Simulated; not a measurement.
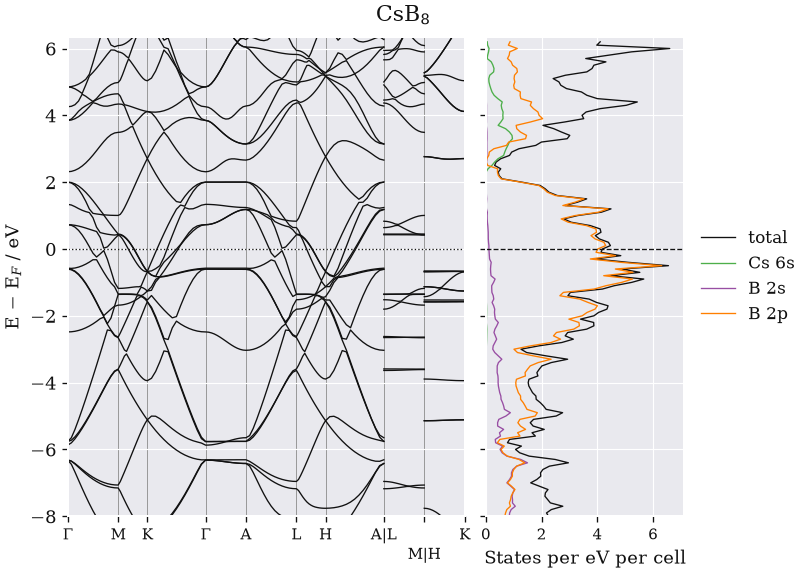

Band structure and density of states. Energies are counted from the Fermi level. The partial curves are projected on Löwdin-orthogonalised atomic shells; they sum to less than the total at higher energies, where shells without a projector contribute.

The material is CsB$_{8}$, space group P6/mmm (No. 191), 9 atoms in the cell; a = 5.83 Å, b = 5.83 Å, c = 6.30 Å, α = 90.00°, β = 90.00°, γ = 120.00°.

DFT PBE+D3(BJ), scalar-relativistic, plane waves, PAW, no spin polarisation, 9×9×6 k mesh, 420 eV cutoff.

> Is there a gap at the Fermi level?

A metal: 4 bands cross the Fermi level along this path.

> Which levels at Γ lie nearest to the Fermi level?

At Γ the nearest levels lie 0.57 eV below and 0.73 eV above the Fermi level.

The structure is an invented one, so it need not be a known or stable phase.

Timing: the PBE+D3(BJ) single point behind this (9 atoms in its input) took 2.7 min (wall time) on one thread of Arm Neoverse V1, with a peak memory of 0.75 GiB. The host was shared, so the time is rough. The program was a development build.
